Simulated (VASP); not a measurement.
# NbC (Niobocarbide): structure and properties in VASP, part 3 of 4

Aim: relax NbC (Niobocarbide), then compute properties on the relaxed cell. The start is a cell from a database of measured crystal structures.

VASP 6.6.1; PBE with D3(BJ); plane waves and PAW (Nb_sv, C).

Still holding for the runs below: This run has no spin polarisation. Its electron count is odd, so without a moment it is a metal by construction.

So far. Step 5 (Band structure (PBE + D3(BJ))): There is no gap at this level. Step 6 (Total and projected DOS (PBE + D3(BJ))): The finer mesh and the other smearing move the Fermi level by -0.06 eV from the 7×7×7 run, one measure of the sampling error in the zero of the bands above. Of the states within 0.3 eV of the Fermi level, the largest shares in the PAW spheres are Nb d 55 % and C p 13 %. The rest lies in smaller channels or between the spheres.

**7. Vibrations at Γ (PBE + D3(BJ))**

Zone-centre modes test whether the atoms sit at a minimum within this cell. IBRION = 6 takes the force constants from differences of forces between displaced cells, so the forces must be tight.

The input, INCAR:

```
SYSTEM = NbC
PREC = Accurate
ENCUT = 520
EDIFF = 1E-08
NELM = 100
ISMEAR = 1
SIGMA = 0.2
LREAL = .FALSE.
ALGO = Normal
GGA = PE
IVDW = 12
NBANDS = 14
LASPH = .TRUE.
LORBIT = 11
LWAVE = .FALSE.
LCHARG = .FALSE.
KPAR = 2
IBRION = 6
NFREE = 2
POTIM = 0.015
ISIF = 2
NSW = 1
```

The input, POSCAR:

```
NbC
1.0
    0.0000000000      2.2237787478      2.2237787478
    2.2237787478      0.0000000000      2.2237787478
    2.2237787478      2.2237787478      0.0000000000
Nb C
1 1
Direct
    0.0000000000      0.0000000000      0.0000000000
    0.5000000000      0.5000000000      0.5000000000
```

The input, KPOINTS:

```
Automatic mesh
0
Gamma
15 15 15
0 0 0
```

The projector-augmented-wave data sets are Nb_sv and C (PBE family, release 64).

Launch:

```console
> mpirun -np 2 vasp_std
```

Log:

```text
[... set-up lines as in an earlier step ...]
 entering main loop
       N       E                     dE             d eps       ncg     rms          rms(c)
DAV:   1     0.140476477459E+03    0.14048E+03   -0.89456E+03  3360   0.121E+03
DAV:   2    -0.169499977736E+02   -0.15743E+03   -0.14928E+03  3990   0.426E+02
DAV:   3    -0.238755740061E+02   -0.69256E+01   -0.66984E+01  4860   0.763E+01
DAV:   4    -0.242788111896E+02   -0.40324E+00   -0.40272E+00  4702   0.181E+01
DAV:   5    -0.242935816373E+02   -0.14770E-01   -0.14767E-01  5086   0.271E+00    0.132E+01
DAV:   6    -0.206320221683E+02    0.36616E+01   -0.98458E+00  5130   0.330E+01    0.360E+00
DAV:   7    -0.205348550639E+02    0.97167E-01   -0.55000E-01  4320   0.817E+00    0.247E+00
DAV:   8    -0.205407791257E+02   -0.59241E-02   -0.17505E-01  5046   0.418E+00    0.160E+00
DAV:   9    -0.205288954705E+02    0.11884E-01   -0.36891E-02  4160   0.174E+00    0.263E-01
DAV:  10    -0.205294433181E+02   -0.54785E-03   -0.20713E-03  4684   0.495E-01    0.632E-02
DAV:  11    -0.205294052799E+02    0.38038E-04   -0.11890E-04  4534   0.103E-01    0.809E-03
DAV:  12    -0.205294036246E+02    0.16553E-05   -0.63465E-06  5132   0.308E-02    0.300E-03
DAV:  13    -0.205294035050E+02    0.11964E-06   -0.88845E-08  4878   0.342E-03    0.148E-03
DAV:  14    -0.205294034796E+02    0.25342E-07   -0.14544E-08  3340   0.137E-03    0.405E-04
DAV:  15    -0.205294034730E+02    0.66789E-08   -0.16279E-09  2400   0.570E-04
   1 F= -.21523361E+02 E0= -.21522478E+02  d E =-.264849E-02
 Found     2 degrees of freedom:
 Finite differences POTIM= 0.01500 DOF=   2
 bond charge predicted
       N       E                     dE             d eps       ncg     rms          rms(c)
DAV:   1    -0.205233913036E+02    0.60122E-02   -0.59031E-01  8486   0.110E+01    0.133E-01
DAV:   2    -0.205280508381E+02   -0.46595E-02   -0.49309E-02  9612   0.232E+00    0.768E-02
DAV:   3    -0.205281010368E+02   -0.50199E-04   -0.71368E-04 12158   0.267E-01    0.441E-02
DAV:   4    -0.205280997528E+02    0.12840E-05   -0.37701E-05 14144   0.101E-01    0.100E-02
DAV:   5    -0.205281005494E+02   -0.79662E-06   -0.44181E-06  9926   0.191E-02    0.531E-03
DAV:   6    -0.205281003790E+02    0.17038E-06   -0.10269E-06 12558   0.183E-02    0.119E-03
DAV:   7    -0.205281003822E+02   -0.31764E-08   -0.77107E-08  9888   0.318E-03
   2 F= -.21522059E+02 E0= -.21521174E+02  d E =-.265387E-02
[...]
3 F= -.21522059E+02 E0= -.21521174E+02  d E =-.265389E-02
[...]
4 F= -.21522059E+02 E0= -.21521174E+02  d E =-.265391E-02
 Finite differences progress:
  Degree of freedom:   2/  2
  Displacement:        1/  2
  Total:               3/  4
 bond charge predicted
       N       E                     dE             d eps       ncg     rms          rms(c)
DAV:   1    -0.205293753660E+02   -0.12751E-02   -0.15106E+00  8064   0.754E+00    0.210E-01
DAV:   2    -0.205285017759E+02    0.87359E-03   -0.90259E-03 11648   0.794E-01    0.106E-01
DAV:   3    -0.205280841838E+02    0.41759E-03   -0.13521E-03  9068   0.301E-01    0.221E-02
DAV:   4    -0.205280988209E+02   -0.14637E-04   -0.15918E-04 10892   0.103E-01    0.178E-02
DAV:   5    -0.205281003600E+02   -0.15391E-05   -0.66432E-06 12144   0.291E-02    0.422E-03
DAV:   6    -0.205281002614E+02    0.98636E-07   -0.67661E-07 11034   0.796E-03    0.181E-03
DAV:   7    -0.205281002470E+02    0.14448E-07   -0.56051E-08  9720   0.287E-03    0.108E-03
DAV:   8    -0.205281002385E+02    0.84940E-08   -0.92848E-09  6066   0.175E-03
   5 F= -.21522059E+02 E0= -.21521174E+02  d E =-.265387E-02
 Finite differences progress:
  Degree of freedom:   2/  2
  Displacement:        2/  2
  Total:               4/  4
```

Wall time 2.3 min (2 MPI ranks of Intel Xeon Platinum 8488C (Sapphire Rapids), shared host); peak memory 0.52 GiB.

OUTCAR, selected parts (step 7):

```text
   k-points           NKPTS =    120   k-points in BZ     NKDIM =    120   number of bands    NBANDS=     14

   NELECT =      17.0000    total number of electrons

 Edisp (eV)   -0.99396

 E-fermi :  12.8221

 k-point     1 :       0.0000    0.0000    0.0000
  band No.  band energies     occupation
    ...
      7      11.4565      2.00000
      8      11.4661      2.00000
      9      12.5255      2.05682
     10      12.5677      2.07027
     11      12.5677      2.07027
     12      13.1667     -0.03510
     13      13.2006     -0.02227
     14      20.5864      0.00000

 Edisp (eV)   -0.99396

  Total       0.00933    -0.00252    -0.00252     0.00000     0.00000    -0.00000
  in kB       0.67986    -0.18350    -0.18350     0.00000     0.00000    -0.00000
  external pressure =        0.10 kB  Pullay stress =        0.00 kB

 POSITION                                       TOTAL-FORCE (eV/Angst)
 -----------------------------------------------------------------------------------
      0.00000      0.00000      0.00000        -0.173406      0.000000      0.000000
      2.20878      2.22378      2.22378         0.173406      0.000000      0.000000
 -----------------------------------------------------------------------------------
    total drift:                                0.000174     -0.000000     -0.000000

  FREE ENERGIE OF THE ION-ELECTRON SYSTEM (eV)
  ---------------------------------------------------
  free  energy   TOTEN  =       -21.5220587440 eV

  energy  without entropy=      -21.5194048728  energy(sigma->0) =      -21.52117412

 Eigenvectors and eigenvalues of the dynamical matrix
 ----------------------------------------------------

   1 f  =   16.299486 THz   102.412691 2PiTHz  543.692330 cm-1    67.409227 meV
             X         Y         Z           dx          dy          dz
      0.000000  0.000000  0.000000     0.338371   -0.000000   -0.000000
      2.223779  2.223779  2.223779    -0.941013    0.000000   -0.000000

   2 f  =   16.299486 THz   102.412691 2PiTHz  543.692330 cm-1    67.409227 meV
             X         Y         Z           dx          dy          dz
      0.000000  0.000000  0.000000     0.000000   -0.311464    0.132231
      2.223779  2.223779  2.223779     0.000000    0.866184   -0.367737

   3 f  =   16.299486 THz   102.412691 2PiTHz  543.692330 cm-1    67.409227 meV
             X         Y         Z           dx          dy          dz
      0.000000  0.000000  0.000000     0.000000   -0.132231   -0.311464
      2.223779  2.223779  2.223779     0.000000    0.367737    0.866184

   4 f/i=    0.000465 THz     0.002921 2PiTHz    0.015509 cm-1     0.001923 meV
             X         Y         Z           dx          dy          dz
      0.000000  0.000000  0.000000     0.925020   -0.172253    0.013148
      2.223779  2.223779  2.223779     0.332620   -0.061939    0.004728

   5 f/i=    0.000465 THz     0.002921 2PiTHz    0.015509 cm-1     0.001923 meV
             X         Y         Z           dx          dy          dz
      0.000000  0.000000  0.000000    -0.172755   -0.922337    0.070402
      2.223779  2.223779  2.223779    -0.062119   -0.331655    0.025315

   6 f/i=    0.000465 THz     0.002921 2PiTHz    0.015509 cm-1     0.001923 meV
             X         Y         Z           dx          dy          dz
      0.000000  0.000000  0.000000     0.000000    0.071619    0.938284
      2.223779  2.223779  2.223779    -0.000000    0.025753    0.337389

 ELASTIC MODULI CONTR FROM IONIC RELAXATION (kBar)
 Direction    XX          YY          ZZ          XY          YZ          ZX
 --------------------------------------------------------------------------------
 XX           0.0000      0.0000      0.0000      0.0000      0.0000      0.0000
 YY           0.0000      0.0000      0.0000      0.0000      0.0000      0.0000
 ZZ           0.0000      0.0000      0.0000      0.0000      0.0000      0.0000
 XY           0.0000      0.0000      0.0000      0.0000      0.0000      0.0000
 YZ           0.0000      0.0000      0.0000      0.0000      0.0000      0.0000
 ZX           0.0000      0.0000      0.0000      0.0000      0.0000      0.0000
 --------------------------------------------------------------------------------

[... 6 parts as in an earlier step ...]

[... 10 further parts left out ...]
```

The last energy, forces, stress and levels in OUTCAR belong to the last displaced cell, not to the cell of POSCAR.

This step gave:

```
bands                     : 14
irreducible k-points      : 120
pressure of the cell      : -0.02095 GPa
largest force of the cell : 0 eV/Å
```

The modes at Γ (shares of kinetic energy by element, %):

```
mode  frequency (cm⁻¹)  symmetry  Nb %  C %
   1               0.0  acoustic    89   11
   2               0.0  acoustic    89   11
   3               0.0  acoustic    89   11
   4             543.7       T1u    11   89
   5             543.7       T1u    11   89
   6             543.7       T1u    11   89
```

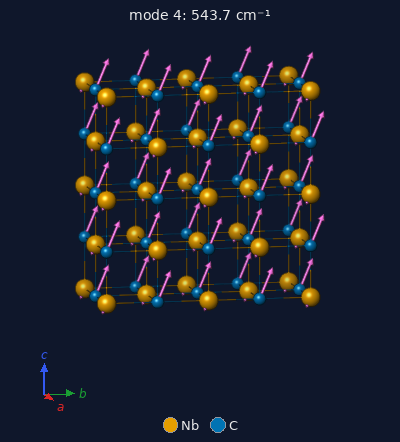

Displacement patterns of mode 4 at Γ; arrows are exaggerated. 1×2×2 conventional cells are drawn. Some periodic images of atoms are drawn too.

The three acoustic modes come out at zero, and all others are real. By the characters of their eigenvectors the optical modes sort into (cm⁻¹) infrared active: T1u 544.

**8. Volume scan with PBE + D3(BJ)**

An equation of state needs energies on both sides of the minimum, all on one mesh and cutoff.

The input, INCAR:

```
SYSTEM = NbC
PREC = Accurate
ENCUT = 520
EDIFF = 1E-06
NELM = 100
ISMEAR = 0
SIGMA = 0.05
LREAL = .FALSE.
ALGO = Normal
GGA = PE
IVDW = 12
NBANDS = 14
LASPH = .TRUE.
LORBIT = 11
LWAVE = .FALSE.
LCHARG = .FALSE.
KPAR = 2
ISIF = 2
```

The input, POSCAR:

```
NbC
1.0
    0.0000000000      2.1783827702      2.1783827702
    2.1783827702      0.0000000000      2.1783827702
    2.1783827702      2.1783827702      0.0000000000
Nb C
1 1
Direct
    0.0000000000      0.0000000000      0.0000000000
    0.5000000000      0.5000000000      0.5000000000
```

The input, KPOINTS:

```
Automatic mesh
0
Gamma
7 7 7
0 0 0
```

Launch:

```console
> mpirun -np 2 vasp_std
```

Log:

```text
[... set-up lines as in an earlier step ...]
 entering main loop
       N       E                     dE             d eps       ncg     rms          rms(c)
DAV:   1     0.150100926670E+03    0.15010E+03   -0.92206E+03   568   0.124E+03
DAV:   2    -0.165971018420E+02   -0.16670E+03   -0.15759E+03   686   0.430E+02
DAV:   3    -0.236853462658E+02   -0.70882E+01   -0.69528E+01   814   0.785E+01
DAV:   4    -0.240750818881E+02   -0.38974E+00   -0.38944E+00   798   0.173E+01
DAV:   5    -0.240832240065E+02   -0.81421E-02   -0.81405E-02   848   0.225E+00    0.141E+01
DAV:   6    -0.204076775432E+02    0.36755E+01   -0.91410E+00   836   0.330E+01    0.370E+00
DAV:   7    -0.203763846271E+02    0.31293E-01   -0.47783E-01   686   0.720E+00    0.270E+00
DAV:   8    -0.203848229851E+02   -0.84384E-02   -0.14259E-01   780   0.359E+00    0.151E+00
DAV:   9    -0.203751700078E+02    0.96530E-02   -0.26968E-02   650   0.135E+00    0.262E-01
DAV:  10    -0.203756212380E+02   -0.45123E-03   -0.31012E-03   818   0.610E-01    0.140E-01
DAV:  11    -0.203755281844E+02    0.93054E-04   -0.27163E-04   682   0.153E-01    0.960E-03
DAV:  12    -0.203755258377E+02    0.23467E-05   -0.11449E-05   784   0.353E-02    0.306E-03
DAV:  13    -0.203755252287E+02    0.60901E-06   -0.44198E-07   448   0.920E-03
   1 F= -.21435556E+02 E0= -.21434540E+02  d E =-.203190E-02
```

The job ended after 6.8 s (2 MPI ranks; peak memory 0.27 GiB).

OUTCAR, selected parts (step 8):

```text
   ENCUT  =  520.0 eV  38.22 Ry    6.18 a.u.   5.73  5.73  5.73*2*pi/ulx,y,z

   NELECT =      17.0000    total number of electrons

 E-fermi :  13.8605

 k-point     1 :       0.0000    0.0000    0.0000
  band No.  band energies     occupation
    ...
      7      12.2764      2.00000
      8      12.2764      2.00000
      9      13.4711      2.00000
     10      13.4711      2.00000
     11      13.4711      2.00000
     12      14.1465      0.00000
     13      14.1465      0.00000
     14      22.2926      0.00000

 Edisp (eV)   -1.06003

  Total       2.87747     2.87747     2.87747     0.00000    -0.00000     0.00000
  in kB     222.99157   222.99157   222.99157     0.00000    -0.00000     0.00000
  external pressure =      222.99 kB  Pullay stress =        0.00 kB

 POSITION                                       TOTAL-FORCE (eV/Angst)
 -----------------------------------------------------------------------------------
      0.00000      0.00000      0.00000        -0.000000      0.000000     -0.000000
      2.17838      2.17838      2.17838         0.000000      0.000000      0.000000
 -----------------------------------------------------------------------------------
    total drift:                                0.000000     -0.000000     -0.000000

  FREE ENERGIE OF THE ION-ELECTRON SYSTEM (eV)
  ---------------------------------------------------
  free  energy   TOTEN  =       -21.4355557037 eV

  energy  without entropy=      -21.4335238072  energy(sigma->0) =      -21.43453976

[... 4 parts as in an earlier step ...]

[... 12 further parts left out ...]
```

The scan keeps the cell's shape and the fractional positions fixed.

This step gave:

```yaml
scf_cycles: 13
irreducible_k_points: 20
free_energy_toten: -21.44 eV
energy_at_zero_smearing: -21.43 eV
fermi_energy: 13.86 eV
pressure: 22.30 GPa
```

The pressure here is 22.30 GPa.

**9. Volume scan with PBE + D3(BJ) (run 2)**

INCAR is that of step 8.

The input, POSCAR:

```
NbC
1.0
    0.0000000000      2.1937239994      2.1937239994
    2.1937239994      0.0000000000      2.1937239994
    2.1937239994      2.1937239994      0.0000000000
Nb C
1 1
Direct
    0.0000000000      0.0000000000      0.0000000000
    0.5000000000      0.5000000000      0.5000000000
```

KPOINTS is that of step 8.

Launch:

```console
> mpirun -np 2 vasp_std
```

Log:

```text
[... set-up lines as in an earlier step ...]
 entering main loop
       N       E                     dE             d eps       ncg     rms          rms(c)
DAV:   1     0.144504156002E+03    0.14450E+03   -0.91386E+03   560   0.123E+03
DAV:   2    -0.169227942767E+02   -0.16143E+03   -0.15302E+03   668   0.431E+02
DAV:   3    -0.237883141916E+02   -0.68655E+01   -0.66946E+01   796   0.773E+01
DAV:   4    -0.241563306292E+02   -0.36802E+00   -0.36739E+00   790   0.172E+01
DAV:   5    -0.241700070467E+02   -0.13676E-01   -0.13670E-01   854   0.270E+00    0.138E+01
DAV:   6    -0.205018390806E+02    0.36682E+01   -0.92588E+00   822   0.329E+01    0.362E+00
DAV:   7    -0.204506052605E+02    0.51234E-01   -0.45566E-01   698   0.747E+00    0.260E+00
DAV:   8    -0.204565670317E+02   -0.59618E-02   -0.14323E-01   852   0.367E+00    0.141E+00
DAV:   9    -0.204480905479E+02    0.84765E-02   -0.26408E-02   662   0.144E+00    0.312E-01
DAV:  10    -0.204486622825E+02   -0.57173E-03   -0.22791E-03   762   0.532E-01    0.764E-02
DAV:  11    -0.204486073825E+02    0.54900E-04   -0.16996E-04   750   0.127E-01    0.756E-03
DAV:  12    -0.204486055344E+02    0.18481E-05   -0.85483E-06   858   0.351E-02    0.375E-03
DAV:  13    -0.204486055071E+02    0.27305E-07   -0.10112E-07   436   0.460E-03
   1 F= -.21485659E+02 E0= -.21484646E+02  d E =-.202691E-02
```

The job ended after 7.6 s (2 MPI ranks; peak memory 0.27 GiB).

Parts of OUTCAR (step 9):

```text
   ENCUT  =  520.0 eV  38.22 Ry    6.18 a.u.   5.77  5.77  5.77*2*pi/ulx,y,z

   NELECT =      17.0000    total number of electrons

 E-fermi :  13.5331

 k-point     1 :       0.0000    0.0000    0.0000
  band No.  band energies     occupation
    ...
      7      11.9928      2.00000
      8      11.9928      2.00000
      9      13.1650      2.00000
     10      13.1650      2.00000
     11      13.1650      2.00000
     12      13.8034      0.00000
     13      13.8034      0.00000
     14      21.7090      0.00000

 Edisp (eV)   -1.03705

  Total       1.85358     1.85358     1.85358    -0.00000    -0.00000     0.00000
  in kB     140.65179   140.65179   140.65179    -0.00000    -0.00000     0.00000
  external pressure =      140.65 kB  Pullay stress =        0.00 kB

 POSITION                                       TOTAL-FORCE (eV/Angst)
 -----------------------------------------------------------------------------------
      0.00000      0.00000      0.00000        -0.000000      0.000000      0.000000
      2.19372      2.19372      2.19372         0.000000      0.000000      0.000000
 -----------------------------------------------------------------------------------
    total drift:                                0.000000     -0.000000     -0.000000

  FREE ENERGIE OF THE ION-ELECTRON SYSTEM (eV)
  ---------------------------------------------------
  free  energy   TOTEN  =       -21.4856591442 eV

  energy  without entropy=      -21.4836322329  energy(sigma->0) =      -21.48464569

[... 4 parts as in an earlier step ...]

[... 12 further parts left out ...]
```

This step gave:

| Item | Value |
| --- | --- |
| free energy (TOTEN) | -21.49 eV |
| energy at zero smearing | -21.48 eV |
| Fermi energy | 13.53 eV |
| pressure | 14.07 GPa |

The pressure falls from 22.30 to 14.07 GPa.

The run ends at a pressure of 14.07 GPa.

**10. Volume scan with PBE + D3(BJ) (run 3)**

INCAR is that of step 9.

The input, POSCAR:

```
NbC
1.0
    0.0000000000      2.2088536085      2.2088536085
    2.2088536085      0.0000000000      2.2088536085
    2.2088536085      2.2088536085      0.0000000000
Nb C
1 1
Direct
    0.0000000000      0.0000000000      0.0000000000
    0.5000000000      0.5000000000      0.5000000000
```

KPOINTS is that of step 9.

Launch:

```console
> mpirun -np 2 vasp_std
```

Log:

```text
[... set-up lines as in an earlier step ...]
 entering main loop
       N       E                     dE             d eps       ncg     rms          rms(c)
DAV:   1     0.141494043693E+03    0.14149E+03   -0.91847E+03   576   0.124E+03
DAV:   2    -0.163459769902E+02   -0.15784E+03   -0.14983E+03   632   0.428E+02
DAV:   3    -0.237201308771E+02   -0.73742E+01   -0.70962E+01   824   0.792E+01
DAV:   4    -0.242204081184E+02   -0.50028E+00   -0.49939E+00   788   0.193E+01
[...]
DAV:  11    -0.204992225148E+02    0.37015E-04   -0.13231E-04   808   0.111E-01    0.112E-02
DAV:  12    -0.204992208240E+02    0.16908E-05   -0.52140E-06   754   0.260E-02    0.217E-03
DAV:  13    -0.204992208271E+02   -0.31323E-08   -0.13638E-07   436   0.601E-03
   1 F= -.21514270E+02 E0= -.21513257E+02  d E =-.202509E-02
```

It took 7 s on 2 MPI ranks; peak memory 0.27 GiB; 9.6 s of CPU time.

From OUTCAR (step 10):

```text
 Edisp (eV)   -1.01505

  Total       0.89227     0.89227     0.89227    -0.00000    -0.00000     0.00000
  in kB      66.32484    66.32484    66.32484    -0.00000    -0.00000     0.00000
  external pressure =       66.32 kB  Pullay stress =        0.00 kB

 POSITION                                       TOTAL-FORCE (eV/Angst)
 -----------------------------------------------------------------------------------
      0.00000      0.00000      0.00000         0.000000      0.000000     -0.000000
      2.20885      2.20885      2.20885        -0.000000     -0.000000      0.000000
 -----------------------------------------------------------------------------------
    total drift:                                0.000000     -0.000000     -0.000000

  FREE ENERGIE OF THE ION-ELECTRON SYSTEM (eV)
  ---------------------------------------------------
  free  energy   TOTEN  =       -21.5142699990 eV

  energy  without entropy=      -21.5122449111  energy(sigma->0) =      -21.51325746

[... 1 part as in an earlier step ...]

[... 2 further parts left out ...]
[key lines of the parts left out:]
E-fermi :  13.2168
```

The pressure falls from 14.07 to 6.63 GPa.

The run ends at a pressure of 6.63 GPa.

**11. Volume scan with PBE + D3(BJ) (run 4)**

INCAR is that of step 10.

The input, POSCAR:

```
NbC
1.0
    0.0000000000      2.2237787478      2.2237787478
    2.2237787478      0.0000000000      2.2237787478
    2.2237787478      2.2237787478      0.0000000000
Nb C
1 1
Direct
    0.0000000000      0.0000000000      0.0000000000
    0.5000000000      0.5000000000      0.5000000000
```

KPOINTS is that of step 10.

Launch:

```console
> mpirun -np 2 vasp_std
```

Log:

```text
[... set-up lines as in an earlier step ...]
 entering main loop
       N       E                     dE             d eps       ncg     rms          rms(c)
[... 13 cycles as in an earlier step ...]
   1 F= -.21523504E+02 E0= -.21522491E+02  d E =-.202670E-02
```

Run time: 7.8 s. Hardware: 2 MPI ranks; peak memory 0.27 GiB.

From OUTCAR (step 11):

```text
 Edisp (eV)   -0.99396

[... 6 parts as in an earlier step ...]

[... 1 further part left out ...]
[key lines of the parts left out:]
E-fermi :  12.9108
```

The pressure falls from 6.63 to -0.05 GPa, so it vanishes between these two volumes.

[end of part 3 of 4]

[Lines on the potential files, build, host, timing and source positions are cut from VASP's logs without a mark.]

[Logs are printed without paths, hosts, clocks, repeated set-up lines and the standing remarks that a program may print on its own settings, such as how far it seeks lower states.]

[Hosts, paths, dates, database ids (printed as entryN), source tags and the programs' standing remarks are cut or masked in the printed files.]

[A measured line is paired with the nearest computed mode of its activity, which favours agreement.]

[In band tables of VASP the shares of atoms and orbitals are scaled to a sum of 1 inside the atoms' spheres.]
